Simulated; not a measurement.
# Be: candidate structures, part 2 of 3

Which of 2 starting structures gives the lowest energy for Be? Each is relaxed alike.

DFT PBEsol, scalar-relativistic, plane waves, PAW.

### Step 8. Coarse relaxation (candidate B)

File input.yaml:

```yaml
crystal:
  lattice:
    - [-1.1071936767, 1.1071936767, 1.6844336601]
    - [1.1071936767, -1.1071936767, 1.6844336601]
    - [1.1071936767, 1.1071936767, -1.6844336601]
  atoms:
    - { symbol: Be, position: [0.0, 0.0, 0.0] }
basis:
  ecutwfc: 420
kpoints:
  mp_grid: { grid: [10, 10, 10] }
hamiltonian:
  xc: pbesol
scf:
  occupations: { method: gaussian, width: 0.1 }
  lower_state_search: "off"
output:
  forces: true
  stress: true
  eigenvalues: true
relax:
  adjacent_minimum: "off"
  f_tol: 0.04
  max_steps: 70
  cell: { stress_tol: 0.4 }
```

Output:

```text
Warning: RAYON_NUM_THREADS=1 ignored (pool sized by the plan → 1); use --threads N
Engine: dft, aarch64-unknown-linux-gnu
Pseudopotentials: kind: paw
Pseudopotential: Be, paw, valence charge 2, recommended cutoff 420 eV (normal), Be.paw
Functional definition: PBEsol
  exchange = pbesol_x
  correlation = pbesol_c
Crystal: 1 atoms, lattice volume = 8.260 Å³
Basis set: ecut = 420 eV, 169 PW (Γ), exchange–correlation on 32×32×32 points (8 copies of the dense FFT grid, shifted against one another)
Bands: 5, of which v1, the nominal top of the filled ones, is band 1 counted from 1 (0 counted from 0)
Symmetry: 16 space group operations
Space group: I4/mmm (ITA 139), of the structure as read, at distance tolerance 2.0e-5 Å
k-points: 102 of 1000
Non-local potential: Be, projectors of the file, l = 0: 2, l = 1: 2, l = 2: 1
PAW form: soft (Blöchl's): semilocal exchange-correlation on the pseudo side does not see the compensation charge
PAW frozen core: Be, regenerated for the run's functional, and the local potential with it (the file was generated under x = pbe(κ = 0.804, μ = 0.2195149727645171), c = pbe(β = 0.06672455060314922))
PAW one-centre angular grid: Be, 110 points (default); XC on 64 Gauss nodes
Initial density: superposition of atomic densities (neutral atoms: chi_scale 0, normalization atom), corrected by the library's trained network
Initial wavefunctions: pseudopotential atomic-orbital guess
Functional: x = pbesol(κ = 0.804, μ = 0.12345679012345678), c = pbesol(β = 0.046)
SCF iter   1: F=—  HF=-90.247638 eV  |F-HF|=—  |Δ(HF+E_count)|=         —  Δρ=1.97e-3  dr2=2.03e-4  ethr=1.77e-3  ⟨swp⟩=4.9  Hψ=4812  notcnv=0
preconditioner: auto → none  [insulator: Δε(μ)=0.428 eV  Ē_g=18.007 eV  σ=0.100 eV  W_gap=1.00  n_scr=0 (ndim 8)  ℏωp=18.3 eV  f_vac=0.000  D(μ)=0.00/eV (n_scr^D=0)  ε∞_Penn≈2.0]
SCF iter   2: F=—  HF=-90.247570 eV  |F-HF|=—  |Δ(HF+E_count)|=   6.82e-5  Δρ=9.72e-4  dr2=4.83e-5  ethr=1.01e-5  ⟨swp⟩=1.2  Hψ=1344  notcnv=0
SCF iter   3: F=—  HF=-90.247561 eV  |F-HF|=—  |Δ(HF+E_count)|=   8.68e-6  Δρ=2.01e-5  dr2=2.36e-8  ethr=2.42e-6  ⟨swp⟩=1.0  Hψ=526  notcnv=0
iter 4 did not close the SCF: its close was put off for the readings that it lacked (scf_convergence_deferred on its scf_iter line)
SCF iter   4: F=-90.247561 eV  HF=-90.247561 eV  |F-HF|=8.45e-11  |Δ(HF+E_count)|=   2.75e-8  Δρ=1.95e-6  dr2=1.83e-10  ethr=1.18e-9  ⟨swp⟩=1.9  Hψ=622  notcnv=0
iter 5 did not close the SCF: its close was put off for the readings that it lacked (scf_convergence_deferred on its scf_iter line)
SCF iter   5: F=-90.247561 eV  HF=-90.247561 eV  |F-HF|=6.25e-13  |Δ(HF+E_count)|=  6.44e-11  Δρ=2.07e-7  dr2=1.93e-12  ethr=9.16e-12  ⟨swp⟩=1.0  Hψ=530  notcnv=0
SCF iter   6: F=-90.247561 eV  HF=-90.247561 eV  |F-HF|=7.11e-14  |Δ(HF+E_count)|=  5.54e-13  Δρ=1.02e-8  dr2=5.07e-15  ethr=1.00e-12  ⟨swp⟩=1.0  Hψ=1240  notcnv=0
SCF 1 converged in 6 iterations: F = -90.247561 eV  dr2 = 5.07e-15
relax step   1: F+E_penalty+E_count = -90.24756089 eV  Δ(F+E_penalty+E_count) = +0.000e0 eV  max|allowed force component| = 0.000e0 eV/Å  Δτ_max = 0.0000 Å  P = -6.646 GPa  Ω = 8.260 Å³  (6 SCF iters, dr2 threshold 1.00e-7 eV, accepted)
Crystal: 1 atoms, lattice volume = 7.971 Å³
Initial density: handed on by an earlier stage of this run
Initial wavefunctions: those handed on with the density
iter 1 solved again at ethr=1.14e-6 eV; its pass at ethr=3.10e-3 eV (dr2=2.29e-5 eV) is discarded
SCF iter   1: F=—  HF=-90.260262 eV  |F-HF|=—  |Δ(HF+E_count)|=         —  Δρ=9.23e-4  dr2=2.29e-5  ethr=1.14e-6  ⟨swp⟩=2.0  Hψ=5521  notcnv=0
preconditioner: auto → none  [insulator: Δε(μ)=0.117 eV  Ē_g=18.451 eV  σ=0.100 eV  W_gap=0.58  n_scr=0 (ndim 8)  ℏωp=18.6 eV  f_vac=0.000  D(μ)=0.09/eV (n_scr^D=0)  ε∞_Penn≈2.0]
SCF iter   2: F=—  HF=-90.260279 eV  |F-HF|=—  |Δ(HF+E_count)|=   1.76e-5  Δρ=4.63e-4  dr2=5.65e-6  ethr=1.14e-6  ⟨swp⟩=1.0  Hψ=510  notcnv=0
SCF iter   3: F=-90.260280 eV  HF=-90.260280 eV  |F-HF|=4.50e-10  |Δ(HF+E_count)|=   8.52e-7  Δρ=5.24e-6  dr2=7.04e-10  ethr=5.00e-9  ⟨swp⟩=3.2  Hψ=1656  notcnv=0
SCF 2 converged in 3 iterations: F = -90.260280 eV  dr2 = 7.04e-10
relax step   2: F+E_penalty+E_count = -90.26028033 eV  Δ(F+E_penalty+E_count) = -1.272e-2 eV  max|allowed force component| = 0.000e0 eV/Å  Δτ_max = 0.0000 Å  P = -2.818 GPa  Ω = 7.971 Å³  energy of the carried Pulay correction = +4.655e-5 eV  (3 SCF iters, dr2 threshold 1.00e-7 eV, accepted)
Crystal: 1 atoms, lattice volume = 7.770 Å³
Basis set: ecut = 420 eV, 153 PW (Γ), exchange–correlation on 32×32×32 points (8 copies of the dense FFT grid, shifted against one another)
iter 1 solved again at ethr=4.14e-7 eV; its pass at ethr=3.10e-3 eV (dr2=8.28e-6 eV) is discarded
SCF iter   1: F=—  HF=-90.262146 eV  |F-HF|=—  |Δ(HF+E_count)|=         —  Δρ=5.85e-4  dr2=8.35e-6  ethr=4.14e-7  ⟨swp⟩=2.4  Hψ=5439  notcnv=0
preconditioner: auto → none  [insulator: Δε(μ)=0.183 eV  Ē_g=18.778 eV  σ=0.100 eV  W_gap=0.57  n_scr=0 (ndim 8)  ℏωp=18.8 eV  f_vac=0.000  D(μ)=0.12/eV (n_scr^D=0)  ε∞_Penn≈2.0]
SCF iter   2: F=—  HF=-90.262159 eV  |F-HF|=—  |Δ(HF+E_count)|=   1.32e-5  Δρ=2.93e-4  dr2=2.06e-6  ethr=4.14e-7  ⟨swp⟩=1.0  Hψ=510  notcnv=0
SCF iter   3: F=-90.262159 eV  HF=-90.262159 eV  |F-HF|=9.20e-11  |Δ(HF+E_count)|=   1.65e-8  Δρ=2.35e-6  dr2=1.15e-10  ethr=5.00e-9  ⟨swp⟩=3.0  Hψ=1425  notcnv=0
SCF 3 converged in 3 iterations: F = -90.262159 eV  dr2 = 1.15e-10
relax step   3: F+E_penalty+E_count = -90.26215900 eV  Δ(F+E_penalty+E_count) = -1.879e-3 eV  max|allowed force component| = 0.000e0 eV/Å  Δτ_max = 0.0000 Å  P = +0.264 GPa  Ω = 7.770 Å³  energy of the carried Pulay correction = +8.123e-5 eV  (3 SCF iters, dr2 threshold 1.00e-7 eV, accepted)
Crystal: 1 atoms, lattice volume = 7.780 Å³
iter 1 solved again at ethr=9.77e-8 eV; its pass at ethr=3.10e-3 eV (dr2=1.95e-6 eV) is discarded
SCF iter   1: F=—  HF=-90.262290 eV  |F-HF|=—  |Δ(HF+E_count)|=         —  Δρ=2.13e-4  dr2=1.99e-6  ethr=9.77e-8  ⟨swp⟩=2.3  Hψ=5186  notcnv=0
preconditioner: auto → none  [metal: Δε(μ)=0.116 eV  Ē_g=18.761 eV  σ=0.100 eV  W_gap=0.50  n_scr=0 (ndim 8)  ℏωp=18.8 eV  f_vac=0.000  D(μ)=0.14/eV (n_scr^D=0)]
SCF iter   2: F=—  HF=-90.262304 eV  |F-HF|=—  |Δ(HF+E_count)|=   1.39e-5  Δρ=1.05e-4  dr2=4.87e-7  ethr=9.77e-8  ⟨swp⟩=1.0  Hψ=510  notcnv=0
SCF iter   3: F=-90.262304 eV  HF=-90.262304 eV  |F-HF|=1.46e-12  |Δ(HF+E_count)|=   2.47e-8  Δρ=2.88e-7  dr2=1.52e-12  ethr=5.00e-9  ⟨swp⟩=2.0  Hψ=1338  notcnv=0
SCF 4 converged in 3 iterations: F = -90.262304 eV  dr2 = 1.52e-12
relax step   4: F+E_penalty+E_count = -90.26230433 eV  Δ(F+E_penalty+E_count) = -1.453e-4 eV  max|allowed force component| = 0.000e0 eV/Å  Δτ_max = 0.0000 Å  P = +0.119 GPa  Ω = 7.780 Å³  energy of the carried Pulay correction = +7.927e-5 eV  (3 SCF iters, dr2 threshold 1.00e-7 eV, accepted)
Crystal: 1 atoms, lattice volume = 7.779 Å³
iter 1 solved again at ethr=2.37e-7 eV; its pass at ethr=3.10e-3 eV (dr2=4.74e-6 eV) is discarded
SCF iter   1: F=—  HF=-90.262524 eV  |F-HF|=—  |Δ(HF+E_count)|=         —  Δρ=3.31e-4  dr2=4.81e-6  ethr=2.37e-7  ⟨swp⟩=2.2  Hψ=5179  notcnv=0
preconditioner: auto → none  [insulator: Δε(μ)=0.131 eV  Ē_g=18.778 eV  σ=0.100 eV  W_gap=0.57  n_scr=0 (ndim 8)  ℏωp=18.8 eV  f_vac=0.000  D(μ)=0.14/eV (n_scr^D=0)  ε∞_Penn≈2.0]
SCF iter   2: F=—  HF=-90.262538 eV  |F-HF|=—  |Δ(HF+E_count)|=   1.40e-5  Δρ=1.64e-4  dr2=1.18e-6  ethr=2.37e-7  ⟨swp⟩=1.0  Hψ=510  notcnv=0
SCF iter   3: F=-90.262538 eV  HF=-90.262538 eV  |F-HF|=2.00e-12  |Δ(HF+E_count)|=   4.37e-8  Δρ=3.49e-7  dr2=2.77e-12  ethr=5.00e-9  ⟨swp⟩=2.0  Hψ=1339  notcnv=0
SCF 5 converged in 3 iterations: F = -90.262538 eV  dr2 = 2.77e-12
relax step   5: F+E_penalty+E_count = -90.26253751 eV  Δ(F+E_penalty+E_count) = -2.332e-4 eV  max|allowed force component| = 0.000e0 eV/Å  Δτ_max = 0.0000 Å  P = +0.140 GPa  Ω = 7.779 Å³  energy of the carried Pulay correction = +7.908e-5 eV  (3 SCF iters, dr2 threshold 1.00e-7 eV, accepted)
Crystal: 1 atoms, lattice volume = 7.783 Å³
iter 1 solved again at ethr=5.77e-7 eV; its pass at ethr=3.10e-3 eV (dr2=1.15e-5 eV) is discarded
SCF iter   1: F=—  HF=-90.263602 eV  |F-HF|=—  |Δ(HF+E_count)|=         —  Δρ=5.20e-4  dr2=1.18e-5  ethr=5.77e-7  ⟨swp⟩=2.2  Hψ=5407  notcnv=0
preconditioner: auto → none  [insulator: Δε(μ)=0.268 eV  Ē_g=18.761 eV  σ=0.100 eV  W_gap=0.94  n_scr=0 (ndim 8)  ℏωp=18.8 eV  f_vac=0.000  D(μ)=0.03/eV (n_scr^D=0)  ε∞_Penn≈2.0]
SCF iter   2: F=—  HF=-90.263616 eV  |F-HF|=—  |Δ(HF+E_count)|=   1.41e-5  Δρ=2.58e-4  dr2=2.90e-6  ethr=5.77e-7  ⟨swp⟩=1.0  Hψ=510  notcnv=0
SCF iter   3: F=-90.263616 eV  HF=-90.263616 eV  |F-HF|=2.52e-12  |Δ(HF+E_count)|=   1.14e-7  Δρ=5.06e-7  dr2=7.30e-12  ethr=5.00e-9  ⟨swp⟩=2.0  Hψ=1326  notcnv=0
SCF 6 converged in 3 iterations: F = -90.263616 eV  dr2 = 7.30e-12
relax step   6: F+E_penalty+E_count = -90.26361638 eV  Δ(F+E_penalty+E_count) = -1.079e-3 eV  max|allowed force component| = 0.000e0 eV/Å  Δτ_max = 0.0000 Å  P = +0.056 GPa  Ω = 7.783 Å³  energy of the carried Pulay correction = +7.737e-5 eV  (3 SCF iters, dr2 threshold 1.00e-7 eV, accepted)
Crystal: 1 atoms, lattice volume = 7.787 Å³
Basis set: ecut = 420 eV, 161 PW (Γ), exchange–correlation on 32×32×32 points (8 copies of the dense FFT grid, shifted against one another)
iter 1 solved again at ethr=3.47e-7 eV; its pass at ethr=3.10e-3 eV (dr2=6.93e-6 eV) is discarded
SCF iter   1: F=—  HF=-90.262788 eV  |F-HF|=—  |Δ(HF+E_count)|=         —  Δρ=4.95e-4  dr2=7.20e-6  ethr=3.47e-7  ⟨swp⟩=2.0  Hψ=5533  notcnv=0
preconditioner: auto → none  [insulator: Δε(μ)=0.473 eV  Ē_g=18.764 eV  σ=0.100 eV  W_gap=0.70  n_scr=0 (ndim 8)  ℏωp=18.8 eV  f_vac=0.000  D(μ)=0.15/eV (n_scr^D=0)  ε∞_Penn≈2.0]
SCF iter   2: F=—  HF=-90.262804 eV  |F-HF|=—  |Δ(HF+E_count)|=   1.60e-5  Δρ=2.46e-4  dr2=1.75e-6  ethr=3.47e-7  ⟨swp⟩=1.0  Hψ=510  notcnv=0
SCF iter   3: F=-90.262805 eV  HF=-90.262805 eV  |F-HF|=2.43e-10  |Δ(HF+E_count)|=   6.13e-7  Δρ=3.25e-6  dr2=1.89e-10  ethr=5.00e-9  ⟨swp⟩=2.8  Hψ=1412  notcnv=0
SCF 7 converged in 3 iterations: F = -90.262805 eV  dr2 = 1.89e-10
relax step   7: F+E_penalty+E_count = -90.26280488 eV  Δ(F+E_penalty+E_count) = +8.115e-4 eV  max|allowed force component| = 0.000e0 eV/Å  Δτ_max = 0.0000 Å  P = +0.038 GPa  Ω = 7.787 Å³  energy of the carried Pulay correction = +7.343e-5 eV  (3 SCF iters, dr2 threshold 1.00e-7 eV, rejected (line search))
iter 1 solved again at ethr=5.37e-7 eV; its pass at ethr=3.10e-3 eV (dr2=1.07e-5 eV) is discarded
SCF iter   1: F=—  HF=-90.264131 eV  |F-HF|=—  |Δ(HF+E_count)|=         —  Δρ=5.19e-4  dr2=1.13e-5  ethr=5.37e-7  ⟨swp⟩=2.0  Hψ=5475  notcnv=0
preconditioner: auto → none  [insulator: Δε(μ)=0.334 eV  Ē_g=18.754 eV  σ=0.100 eV  W_gap=0.98  n_scr=0 (ndim 8)  ℏωp=18.8 eV  f_vac=0.000  D(μ)=0.01/eV (n_scr^D=0)  ε∞_Penn≈2.0]
SCF iter   2: F=—  HF=-90.264146 eV  |F-HF|=—  |Δ(HF+E_count)|=   1.43e-5  Δρ=2.58e-4  dr2=2.78e-6  ethr=5.37e-7  ⟨swp⟩=1.0  Hψ=510  notcnv=0
SCF iter   3: F=—  HF=-90.264146 eV  |F-HF|=—  |Δ(HF+E_count)|=   3.34e-7  Δρ=6.67e-7  dr2=9.05e-12  ethr=3.20e-11  ⟨swp⟩=3.0  Hψ=1440  notcnv=0
SCF iter   4: F=-90.264146 eV  HF=-90.264146 eV  |F-HF|=2.56e-13  |Δ(HF+E_count)|=  7.50e-12  Δρ=1.12e-7  dr2=1.95e-13  ethr=1.00e-12  ⟨swp⟩=1.4  Hψ=1268  notcnv=0
SCF 8 converged in 4 iterations: F = -90.264146 eV  dr2 = 1.95e-13
relax step   8: F+E_penalty+E_count = -90.26414551 eV  Δ(F+E_penalty+E_count) = -5.291e-4 eV  max|allowed force component| = 0.000e0 eV/Å  Δτ_max = 0.0000 Å  P = -0.033 GPa  Ω = 7.787 Å³  energy of the carried Pulay correction = +7.498e-5 eV  (4 SCF iters, accepted)
Crystal: 1 atoms, lattice volume = 7.786 Å³
iter 1 solved again at ethr=2.15e-8 eV; its pass at ethr=3.10e-3 eV (dr2=4.31e-7 eV) is discarded
SCF iter   1: F=—  HF=-90.264217 eV  |F-HF|=—  |Δ(HF+E_count)|=         —  Δρ=1.26e-4  dr2=3.89e-7  ethr=2.15e-8  ⟨swp⟩=2.1  Hψ=5261  notcnv=0
preconditioner: auto → none  [insulator: Δε(μ)=0.389 eV  Ē_g=18.756 eV  σ=0.100 eV  W_gap=0.99  n_scr=0 (ndim 8)  ℏωp=18.8 eV  f_vac=0.000  D(μ)=0.00/eV (n_scr^D=0)  ε∞_Penn≈2.0]
SCF iter   2: F=—  HF=-90.264232 eV  |F-HF|=—  |Δ(HF+E_count)|=   1.48e-5  Δρ=6.44e-5  dr2=1.02e-7  ethr=1.94e-8  ⟨swp⟩=1.0  Hψ=510  notcnv=0
SCF iter   3: F=-90.264232 eV  HF=-90.264232 eV  |F-HF|=1.36e-12  |Δ(HF+E_count)|=   8.01e-8  Δρ=2.62e-7  dr2=1.26e-12  ethr=5.00e-9  ⟨swp⟩=3.3  Hψ=1288  notcnv=0
SCF 9 converged in 3 iterations: F = -90.264232 eV  dr2 = 1.26e-12
relax step   9: F+E_penalty+E_count = -90.26423216 eV  Δ(F+E_penalty+E_count) = -8.665e-5 eV  max|allowed force component| = 0.000e0 eV/Å  Δτ_max = 0.0000 Å  P = -0.012 GPa  Ω = 7.786 Å³  energy of the carried Pulay correction = +7.591e-5 eV  (3 SCF iters, dr2 threshold 1.00e-7 eV, accepted)
Basis set: ecut = 420 eV, 169 PW (Γ), exchange–correlation on 30×30×30 points (8 copies of the dense FFT grid, shifted against one another)
Initial wavefunctions: pseudopotential atomic-orbital guess (no wavefunctions were taken with the density)
iter 1 solved again at ethr=6.17e-10 eV; its pass at ethr=3.10e-3 eV (dr2=1.23e-8 eV) is discarded
SCF iter   1: F=—  HF=-90.264175 eV  |F-HF|=—  |Δ(HF+E_count)|=         —  Δρ=3.37e-5  dr2=8.18e-9  ethr=6.17e-10  ⟨swp⟩=3.1  Hψ=6411  notcnv=0
SCF iter   2: F=—  HF=-90.264186 eV  |F-HF|=—  |Δ(HF+E_count)|=   1.10e-5  Δρ=1.68e-5  dr2=2.05e-9  ethr=4.09e-10  ⟨swp⟩=1.3  Hψ=536  notcnv=0
SCF iter   3: F=-90.264186 eV  HF=-90.264186 eV  |F-HF|=3.69e-13  |Δ(HF+E_count)|=   5.48e-9  Δρ=4.00e-7  dr2=6.69e-12  ethr=3.20e-11  ⟨swp⟩=3.8  Hψ=1064  notcnv=0
SCF 10 converged in 3 iterations: F = -90.264186 eV  dr2 = 6.69e-12
relax step  10: F+E_penalty+E_count = -90.26418636 eV  Δ(F+E_penalty+E_count) = +4.580e-5 eV  max|allowed force component| = 0.000e0 eV/Å  Δτ_max = 0.0000 Å  P = -0.023 GPa  Ω = 7.786 Å³  stress off target by 3.57e-1 GPa  SCF on the basis re-selected at this cell (its energy is not comparable with the rows above)  (3 SCF iters)
basis re-selected at this cell: Δ(F+E_penalty+E_count) = +4.580e-5 eV, ΔP = -0.010 GPa vs the last step (what re-selecting the basis moved, of the pressure what is left beyond the Pulay correction that the steps carried, after the strain that the cell walked since its last selection, with what the two solves' SCF thresholds leave and, on support functions, any second-order correction that the steps lacked; it is no measure of the basis error at this ecutwfc). The dense FFT grid was sized anew with the basis: this SCF ran on 15×15×15 points, the steps before it on 16×16×16, so part of this shift can come from that change (see relax.cell in the input reference). This SCF's stress stands 3.57e-1 GPa from its target on what of the cell is left free (relax.cell.stress_tol is 4.00e-1 GPa) and its largest allowed force component is 0.00e0 eV/Å (relax.f_tol is 4.00e-2 eV/Å): within both
SCF converged after 3 iterations
Free energy (F): -90.264186 eV
Harris-Foulkes:  -90.264186 eV  (|F-HF|=3.69e-13)
Internal energy: -90.264173 eV  (E = F + TS)
E sigma→0 (E₀):  -90.264180 eV
Entropy (-TS):   -0.000013 eV (-0.013 meV/atom)
Fermi energy:    8.617833 eV
--- Per-component energies (eV) ---
  E_band       = 6.369695
  E_kinetic    = 21.449251
  E_local      = 2.917463  (includes V_loc(G=0)·N_el)
  E_nonlocal   = 4.309326
  E_hartree    = 0.022791
  E_xc         = -19.781818
  E_vxc        = -20.996045  (∫ρ·V_xc dr)
  E_paw        = -57.222763  (= ΣΔE_a)
  E_vpaw       = -1.355881  (= ΣTr[D̂ρ^β])
  E_aug_tail   = -0.000001  (compensation charges beyond the density's cutoff)
  E_ewald      = -41.967954
  E_core_change = 0.009531  (= ΣΔE_core)
  E_smearing   = -0.000013  (= −TS)
  E_closure    = -0.000000  (closes the sum)
  Σ components = -90.264186   (vs F -90.264186, Δ=0.00e0)
--- Forces (eV/Å), atoms counted from 1 ---
  atom   1  Be     0.00000000     0.00000000     0.00000000
  max |Σ_I F_I| component: 6.16e-33 eV/Å
--- Stress (GPa, compression-positive) ---
        0.144672       0.000000       0.000000
        0.000000       0.144672       0.000000
        0.000000       0.000000      -0.357044
  P = ⅓ Tr σ = -0.0226 GPa (-0.226 kbar)
--- Band table (eV; the first three rows and the last of 102) ---
  k-point 0: bands = ["-3.1734", "28.3609", "28.3609", "28.3645", "37.9947"]
  k-point 1: bands = ["-2.7296", "26.3299", "26.3450", "28.3418", "33.6185"]
  k-point 2: bands = ["-1.3899", "23.1030", "23.1276", "27.4541", "29.4241"]
  k-point 101: bands = ["6.0041", "12.5837", "18.3921", "18.3921", "24.0579"]
--- Relaxed structure (9 steps of the walk, 8 accepted, 1 SCFs on fresh bases) ---
  F+E_penalty+E_count = -90.26418636 eV   max|allowed force component| = 0.000e0 eV/Å   (the final SCF, on the basis selected at the relaxed cell)
  cell:  # Å, volume = 7.7859 Å³
    - [-1.1113289581838792, 1.1113289581838792, 1.5760333804657325]
    - [1.1113289581838792, -1.1113289581838792, 1.5760333804657325]
    - [1.1113289581838792, 1.1113289581838792, -1.5760333804657325]
  atoms:
    - { symbol: Be, position: [0.0, 0.0, 0.0] }
```

Wall time 6.3 s (1 thread of an Arm CPU, shared host); peak memory 0.25 GiB.

The steps of the relaxation:

```csv
step,energy from step 1 (eV/cell),largest force component (eV/Å),pressure (GPa),volume (Å³)
1,0.0000,0.0000,-6.65,8.26
2,-0.0127,0.0000,-2.82,7.97
3,-0.0146,0.0000,0.26,7.77
4,-0.0147,0.0000,0.12,7.78
5,-0.0150,0.0000,0.14,7.78
6,-0.0161,0.0000,0.06,7.78
7,-0.0152,0.0000,0.04,7.79
8,-0.0166,0.0000,-0.03,7.79
9,-0.0167,0.0000,-0.01,7.79
10,-0.0166,0.0000,-0.02,7.79
```

Step 1 is the start. Step 10 repeats the geometry before it on a plane-wave basis chosen anew for that cell, so its energy need not be comparable with the rows above. The walk judges its steps with a correction for the finite basis (Pulay term) that this column leaves out, so accepted steps can climb here and lower ones be refused.

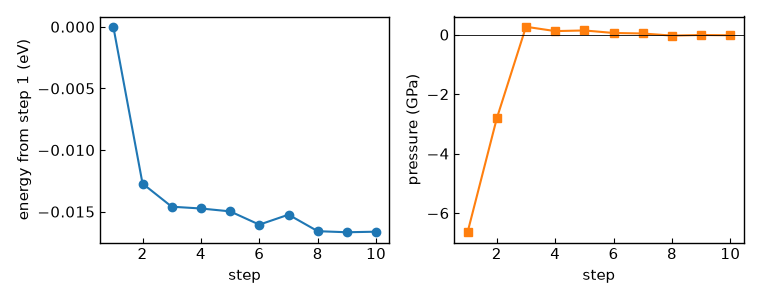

Energy and pressure along the relaxation.

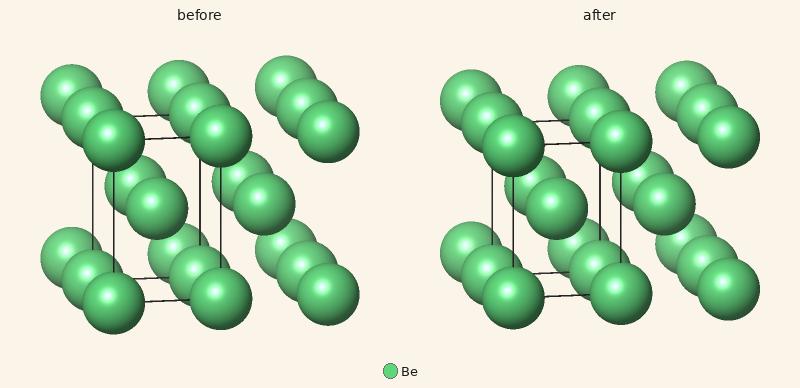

The structure before (left) and after (right) the relaxation, drawn at the same scale.

Lengths and angles in the start's conventional setting:

|  | before | after | change |
| --- | --- | --- | --- |
| a (Å) | 2.214 | 2.223 | +0.4 % |
| b (Å) | 2.214 | 2.223 | +0.4 % |
| c (Å) | 3.369 | 3.152 | -6.4 % |
| volume (Å³/atom) | 8.26 | 7.79 | -5.7 % |
| shortest distance (Å) | 2.214 | 2.223 | +0.4 % |
| space group (0.01 Å) | I4/mmm | Fm-3m | changed |

The run keeps the 16 symmetry operations of the start, so it could not have lowered the symmetry.

### Step 9. Relaxing cell and atoms (candidate B)

File input.yaml:

```yaml
crystal:
  lattice:
    - [0.0, 1.5731154501, 1.5731154501]
    - [1.5731154501, 0.0, 1.5731154501]
    - [1.5731154501, 1.5731154501, 0.0]
  atoms:
    - { symbol: Be, position: [0.0, 0.0, 0.0] }
basis:
  ecutwfc: 420
kpoints:
  mp_grid: { grid: [20, 20, 20] }
hamiltonian:
  xc: pbesol
scf:
  occupations: { method: gaussian, width: 0.02 }
output:
  forces: true
  stress: true
  eigenvalues: true
relax:
  adjacent_minimum: "off"
  f_tol: 0.01
  max_steps: 80
  cell: { stress_tol: 0.05 }
```

Output, cut to the lines that bear on the results:

```text
Warning: RAYON_NUM_THREADS=1 ignored (pool sized by the plan → 1); use --threads N
[...]
[... 3 set-up lines as earlier in the session ...]
[...]
Crystal: 1 atoms, lattice volume = 7.786 Å³
Basis set: ecut = 420 eV, 169 PW (Γ), exchange–correlation on 30×30×30 points (8 copies of the dense FFT grid, shifted against one another)
[...]
--- Band table (eV; the first three rows and the last of 256) ---
  k-point 0: bands = ["-3.1733", "28.3636", "28.3636", "28.3636", "38.0119"]
[...]
--- Relaxed structure (1 steps of the walk, 1 accepted, 1 SCFs on fresh bases) ---
  F+E_penalty+E_count = -90.27081757 eV   max|allowed force component| = 0.000e0 eV/Å   (the final SCF, on the basis selected at the relaxed cell)
  cell:  # Å, volume = 7.7860 Å³
    - [0.0, 1.5731154501, 1.5731154501]
    - [1.5731154501, 0.0, 1.5731154501]
    - [1.5731154501, 1.5731154501, 0.0]
  atoms:
    - { symbol: Be, position: [0.0, 0.0, 0.0] }
```

Run time: 3.1 s. Hardware: 1 thread of an Arm CPU, shared host; peak memory 0.26 GiB.

The steps of the relaxation:

```csv
step,E - E(step 1) (eV/cell),largest force component (eV/Å),pressure (GPa),volume (Å³)
1,0.0000,0.0000,-0.01,7.79
2,0.0000,0.0000,-0.01,7.79
```

Step 1 is the start. Step 2 repeats the geometry before it on a plane-wave basis chosen anew for that cell, so its energy need not be comparable with the rows above.

Lengths and angles in the start's conventional setting:

|  | before | after | change |
| --- | --- | --- | --- |
| a (Å) | 3.146 | 3.146 | 0.0 % |
| b (Å) | 3.146 | 3.146 | 0.0 % |
| c (Å) | 3.146 | 3.146 | 0.0 % |
| volume (Å³/atom) | 7.79 | 7.79 | 0.0 % |
| shortest distance (Å) | 2.225 | 2.225 | 0.0 % |
| space group (0.01 Å) | Fm-3m | Fm-3m | same |

The run keeps the 48 symmetry operations of the start, so it could not have lowered the symmetry.

[end of part 2 of 3]
